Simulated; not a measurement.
# Settings and their price: Rb2P3 with scattered vacancies (79 atoms)

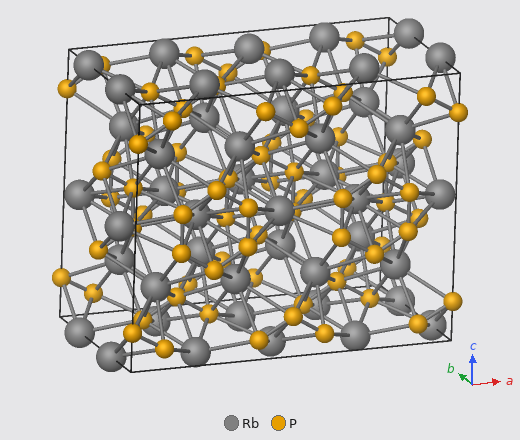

The cell (rubidium grey, phosphorus orange). Some periodic images of atoms are drawn too.

The cell holds 79 atoms: 32 Rb and 47 P. Cell: a = 18.020 Å, b = 9.641 Å, c = 14.629 Å, α = 90.0°, β = 90.0°, γ = 90.0°. It derives from Rb2P3 (Fmmm, COD entry), repeated 2×1×1. Fmmm (COD entry) Rb2P3 (cell 9.01, 9.641, 14.63, 90, 90, 90), 2 x 1 x 1 conventional cells, 1 P removed at random; not relaxed, displaced by a Gaussian of 0.02 Å.

Geometry: as built.

Reference run: Kohn-Sham DFT, PBE, PAW (set soft_2), plane waves, cutoff 420 eV, k-mesh 1×2×1, fermi-dirac smearing of 0.05 eV.

| Quantity | Value |
| --- | --- |
| r.m.s. force component | 0.2396 eV/Å |
| pressure | 0.7646 GPa |
| SCF cycles | 19 |
| time | 42 s on 8 threads of Intel Xeon Platinum 8488C (Sapphire Rapids), shared host |

Q: Estimate how much each variant changes the results, and its time and memory.
- cutoff 500 eV
- k-mesh 2×3×2
- own harder PAW set (600 eV)
- support functions low
- hamiltonian.pseudopotentials.kind = "paw" and hamiltonian.pseudopotentials.source = "jth"

Differences are against the plane-wave reference (Kohn-Sham DFT, PBE, PAW (set soft_2), plane waves), whose r.m.s. force component is 0.240 eV/Å. Energies are set beside the reference only for runs with its functional, potentials and electron count. The program adds a Pulay correction for the finite basis to its stress, so pressure follows the cutoff otherwise than in a code without one. Times are for 8 threads of Intel Xeon Platinum 8488C (Sapphire Rapids), shared host. The reference's time includes the DOS and grids, which some other runs skip.

| run | Δ force, r.m.s. (meV/Å) | share of r.m.s. force (%) | Δ energy (meV/atom) | Δ pressure (GPa) | cycles | time | host memory (GiB) |
| --- | --- | --- | --- | --- | --- | --- | --- |
| reference | - | - | - | - | 19 | 42 s | 8.1 |
| cutoff 500 eV | 0.055 | 0.023 | -0.145 | -8.0e-4 | 19 | 50 s | 10 |
| k-mesh 2×3×2 | 4.33 | 1.81 | -0.141 | -0.0111 | 27 | 4.4 min | 12 |
| own harder PAW set (600 eV) | 0.29 | 0.121 | - | 5.0e-4 | 15 | 70 s | 10 |
| support functions low | 0.177 | 0.0737 | -0.266 | 1.0e-4 | 11 | 55 s | 3.4 |
| hamiltonian.pseudopotentials.kind = "paw" and hamiltonian.pseudopotentials.source = "jth" | 7.00 | 2.92 | - | 0.111 | 17 | 1.7 min | 12 |

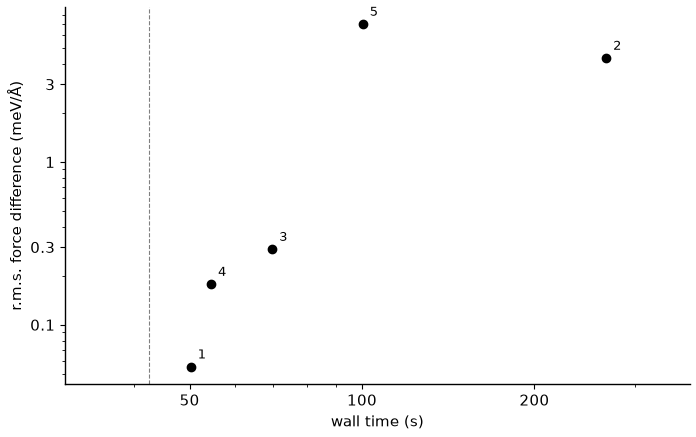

Force difference from the reference against wall time; the dashed line marks the reference's time. Points: 1 cutoff 500 eV; 2 k-mesh 2×3×2; 3 own harder PAW set (600 eV); 4 support functions low; 5 hamiltonian.pseudopotentials.kind = "paw" and hamiltonian.pseudopotentials.source = "jth".

The change to own harder PAW set (600 eV) moves the forces by 0.29 meV/Å r.m.s. (0.12 %). Left aside, for changing more than the model or being in doubt: hamiltonian.pseudopotentials.kind = "paw" and hamiltonian.pseudopotentials.source = "jth" (7.0 meV/Å). Among numerical settings the force difference runs from 0.055 meV/Å (cutoff 500 eV) to 4.3 meV/Å (k-mesh 2×3×2). The tighter setting k-mesh 2×3×2 moves forces by 1.8 %, so the reference isn't converged in that respect. At 79 atoms the run with support functions low takes roughly 1.3 times the time of plane waves (whose run also made extra analyses, so the like-for-like ratio is larger), in 11 SCF cycles against 19. Differences between support functions and plane waves include what basis error the plane-wave run still has. The main run has no spin polarisation, so any moments at edges, vacancies or dangling bonds can't form in it. The electron count is odd and the run has no spin polarisation.

[Hosts, paths, dates, database ids (printed as entryN), source tags and the programs' standing remarks are cut or masked in the printed files.]
